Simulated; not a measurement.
Single-point calculation of RbH3

The run: single-point calculation of RbH3 (8 atoms in the cell). Method and program: DFT PBE, scalar-relativistic, plane waves, PAW, no spin polarisation.

The structure was made by a generator, so it may or may not be a known phase.

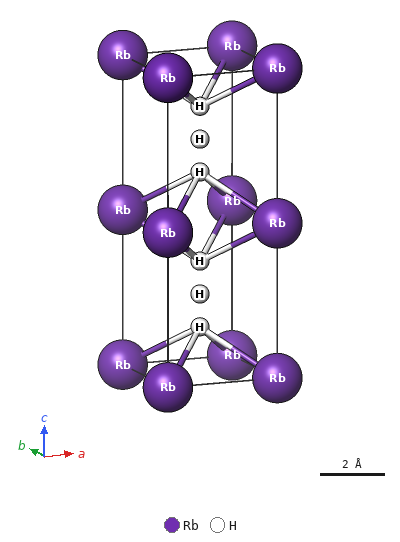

Fig. 1: The input geometry (ball-and-stick view of the cell of the calculation, seen slightly off an axis).

**Input**
```yaml
crystal:
  lattice:
    - [2.6129658906, -2.6281198526, 0.0]
    - [2.6129658906, 2.6281198526, 0.0]
    - [0.0, 0.0, 9.9314226683]
  atoms:
    - { symbol: Rb, position: [0.0, 0.0, 0.5] }
    - { symbol: Rb, position: [0.0, 0.0, 0.0] }
    - { symbol: H, position: [0.5, 0.5, 0.1438236827] }
    - { symbol: H, position: [0.5, 0.5, 0.6438236827] }
    - { symbol: H, position: [0.5, 0.5, 0.25] }
    - { symbol: H, position: [0.5, 0.5, 0.75] }
    - { symbol: H, position: [0.5, 0.5, 0.3561763173] }
    - { symbol: H, position: [0.5, 0.5, 0.8561763173] }
basis:
  ecutwfc: 420
kpoints:
  mp_grid: { grid: [4, 4, 2] }
hamiltonian:
  xc: pbe
scf:
  occupations: { method: gaussian, width: 0.1 }
  lower_state_search: "off"
output:
  forces: true
  stress: true
  eigenvalues: true
```

Hardware: 1 thread of Arm Neoverse V1, 24 GiB of memory available, shared host.

Run as:
```bash
dft run input.yaml --threads 1 --pin off --max-ram 2048MiB --backend cpu --events-out ev --progress --plain --runs-dir out
```

**Output**
```
Engine: dft, aarch64-unknown-linux-gnu
Pseudopotentials: kind: paw
Pseudopotential: Rb, paw, valence charge 9, recommended cutoff 420 eV (normal), Rb.paw
Pseudopotential: H, paw, valence charge 1, recommended cutoff 420 eV (normal), H.paw
Functional definition: PBE
  parameter kappa = 0.804
  parameter beta = 0.06672455060314922
  exchange = pbe_x(kappa = kappa, mu = beta*pi^2/3)
  correlation = pbe_c(beta = beta)
Crystal: 8 atoms, lattice volume = 136.402 Å³
Basis set: ecut = 420 eV, 2681 PW (Γ), exchange–correlation on 50×50×144 points (8 copies of the dense FFT grid, shifted against one another)
Bands: 20, of which v1, the nominal top of the filled ones, is band 12 counted from 1 (11 counted from 0)
Symmetry: 16 space group operations
Space group: Cmmm (ITA 65), of the structure as read, at distance tolerance 5.1e-5 Å
k-points: 14 of 32
Non-local potential: Rb, projectors of the file, l = 0: 3, l = 1: 2, l = 2: 2
Non-local potential: H, projectors of the file, l = 0: 2, l = 1: 1
PAW form: soft (Blöchl's): semilocal exchange-correlation on the pseudo side does not see the compensation charge
PAW one-centre angular grid: Rb, 110 points (default); XC on 64 Gauss nodes
PAW one-centre angular grid: H, 110 points (default); XC on 64 Gauss nodes
Initial density: superposition of atomic densities (neutral atoms: chi_scale 0, normalization atom), corrected by the library's trained network
Initial wavefunctions: pseudopotential atomic-orbital guess
Functional: x = pbe(κ = 0.804, μ = 0.2195149727645171), c = pbe(β = 0.06672455060314922)
SCF iter   1: F=—  HF=-6629.412566 eV  |F-HF|=—  |Δ(HF+E_count)|=         —  Δρ=5.37e-3  dr2=6.03e-2  ethr=1.77e-3  ⟨swp⟩=7.2  Hψ=1638  notcnv=0
preconditioner: auto → Resta (q_TF=auto, 2.042 Å⁻¹)  ε∞=2.2  [insulator: Δε(μ)=1.928 eV  Ē_g=13.129 eV  σ=0.100 eV  W_gap=1.00  n_scr=18 (ndim 8)  ℏωp=14.2 eV  f_vac=0.053  D(μ)=0.00/eV (n_scr^D=0)  ε∞_Penn≈2.2]
SCF iter   2: F=—  HF=-6629.404516 eV  |F-HF|=—  |Δ(HF+E_count)|=   8.05e-3  Δρ=2.17e-3  dr2=1.11e-2  ethr=2.51e-4  ⟨swp⟩=2.0  Hψ=460  notcnv=0  defer=5
SCF iter   3: F=—  HF=-6629.407352 eV  |F-HF|=—  |Δ(HF+E_count)|=   2.84e-3  Δρ=5.36e-4  dr2=4.92e-4  ethr=4.62e-5  ⟨swp⟩=2.0  Hψ=370  notcnv=0  defer=2
automatic band count: iteration 3 solves 18 bands in place of 20: the levels show a gap, and the empty bands left out lie too high to hold charge; the band table lists the bands solved (type scf.n_extra_bands for more)
SCF iter   4: F=—  HF=-6629.407896 eV  |F-HF|=—  |Δ(HF+E_count)|=   5.44e-4  Δρ=8.60e-5  dr2=9.57e-6  ethr=2.05e-6  ⟨swp⟩=2.4  Hψ=414  notcnv=0  defer=2
SCF iter   5: F=—  HF=-6629.407899 eV  |F-HF|=—  |Δ(HF+E_count)|=   3.38e-6  Δρ=2.36e-5  dr2=6.01e-7  ethr=3.99e-8  ⟨swp⟩=2.3  Hψ=412  notcnv=0  defer=2
SCF iter   6: F=-6629.407900 eV  HF=-6629.407900 eV  |F-HF|=9.95e-9  |Δ(HF+E_count)|=   4.03e-7  Δρ=3.15e-6  dr2=1.58e-8  ethr=4.17e-10  ⟨swp⟩=8.3  Hψ=1287  notcnv=0
SCF 1 converged in 6 iterations: F = -6629.407900 eV  dr2 = 1.58e-8
  greatest PAW one-centre occupation: 0.973 electrons in one spin orbital (limit 2), on the Rb atom at site 1 (counted from 0), in its partial waves of l = 0
```

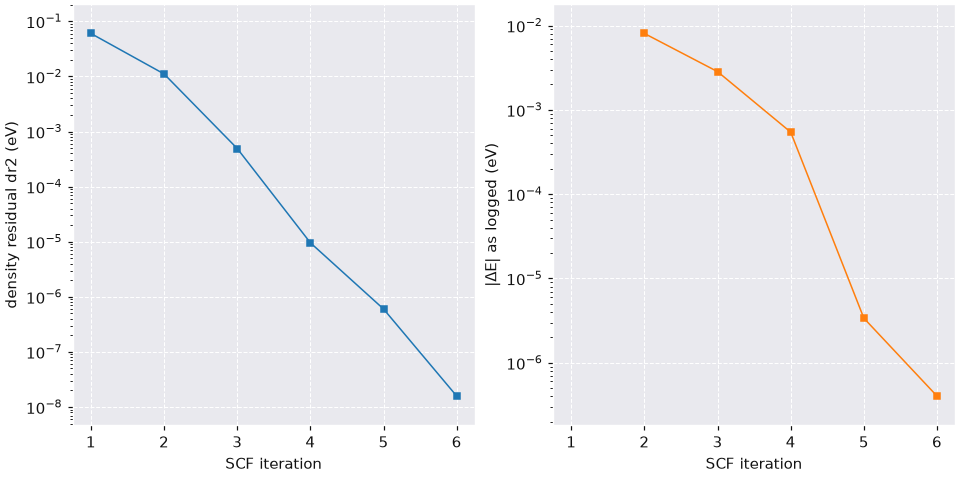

Fig. 2: Convergence of the self-consistent field: density residual dr2 and size of the energy change against the SCF iteration. The residual falls at every step.

```
SCF converged after 6 iterations
Free energy (F): -6629.407900 eV
Harris-Foulkes:  -6629.407900 eV  (|F-HF|=9.95e-9)
Internal energy: -6629.407900 eV  (E = F + TS)
E sigma→0 (E₀):  -6629.407900 eV
Fermi energy:    3.352920 eV
--- Per-component energies (eV) ---
  E_band       = -219.135897
  E_kinetic    = 465.225738
  E_local      = -1289.855118  (includes V_loc(G=0)·N_el)
  E_nonlocal   = 354.415255
  E_hartree    = 336.030200
  E_xc         = -315.389196
  E_vxc        = -343.762867  (∫ρ·V_xc dr)
  E_paw        = -5238.637118  (= ΣΔE_a)
  E_vpaw       = -77.211686  (= ΣTr[D̂ρ^β])
  E_aug_tail   = -0.006612  (compensation charges beyond the density's cutoff)
  E_ewald      = -941.191049
  E_smearing   = -0.000000  (= −TS)
  E_closure    = -0.000000  (closes the sum)
  Σ components = -6629.407900   (vs F -6629.407900, Δ=0.00e0)
--- Forces (eV/Å), atoms counted from 1 ---
  atom   1  Rb    -0.00000000     0.00000000     0.00000000
  atom   2  Rb    -0.00000000     0.00000000    -0.00000000
  atom   3  H     -0.00000000    -0.00000000     0.00592898
  atom   4  H     -0.00000000    -0.00000000     0.00592898
  atom   5  H      0.00000000     0.00000000     0.00000000
  atom   6  H      0.00000000     0.00000000     0.00000000
  atom   7  H      0.00000000     0.00000000    -0.00592898
  atom   8  H      0.00000000     0.00000000    -0.00592898
  max |Σ_I F_I| component: 1.73e-18 eV/Å
--- Stress (GPa, compression-positive) ---
        0.013642      -0.000000      -0.000000
       -0.000000      -0.049758      -0.000000
       -0.000000      -0.000000       0.046686
  P = ⅓ Tr σ = 0.0035 GPa (0.035 kbar)
--- Band table (eV; the first three rows and the last of 14) ---
  k-point 0: bands = ["-25.0366", "-25.0347", "-9.2762", "-9.1704", "-8.7657", "-8.7655", "-8.7623", "-8.7620", "-4.3942", "-3.8818", "-0.0483", "1.9844", "4.2934", "6.6320", "6.7491", "6.9115", "8.0911", "8.5699"]
  k-point 1: bands = ["-25.0357", "-25.0357", "-9.2243", "-9.2243", "-8.7640", "-8.7640", "-8.7638", "-8.7638", "-4.1587", "-4.1587", "0.7628", "0.7628", "6.1020", "6.1020", "6.8274", "6.8275", "7.3007", "7.3007"]
  k-point 2: bands = ["-25.0050", "-25.0034", "-9.2008", "-9.1926", "-9.1763", "-9.1114", "-8.7283", "-8.7252", "-4.0748", "-3.8599", "0.6020", "1.8618", "4.8308", "5.8739", "6.8265", "7.1935", "7.4904", "8.2697"]
  k-point 13: bands = ["-24.9124", "-24.9124", "-9.3924", "-9.3924", "-9.3830", "-9.3830", "-8.9834", "-8.9834", "-3.6437", "-3.6437", "1.4009", "1.4009", "6.1867", "6.1867", "6.2243", "6.2243", "7.0908", "7.0908"]
```

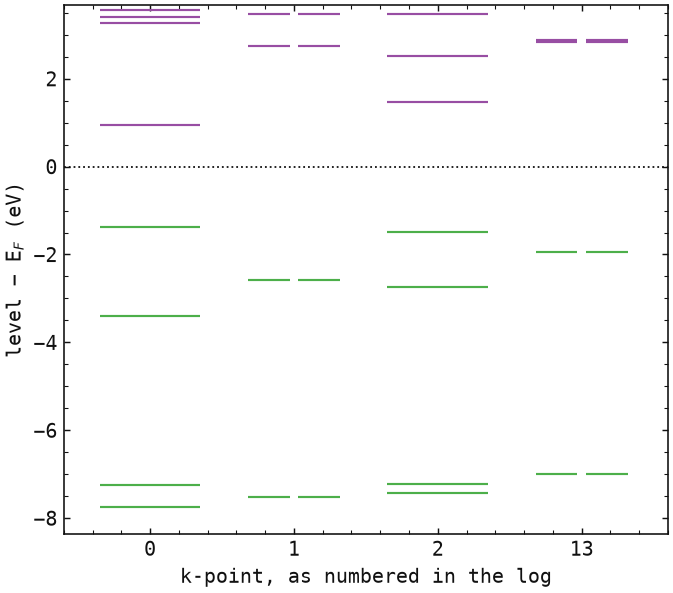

Fig. 3: Kohn–Sham levels near the Fermi level (dotted) at the few k-points that the log prints; levels within 0.02 eV of each other stand side by side. Among these points the highest filled and lowest empty levels are 2.31 eV apart; the gap on the full mesh, 1.82 eV, has an edge at a point that isn't printed.

**Summary**

```tsv
quantity	value
outcome	converged
space group (tolerance 0.01 Å)	Cmmm (65)
electrons treated	24
free energy	−6629.4079 eV
Fermi energy	3.353 eV
gap on the k-point mesh	1.82 eV
pressure	0.00 GPa
largest force (length of the vector)	0.006 eV/Å
wall time	2.9 s
peak memory	0.33 GiB
```
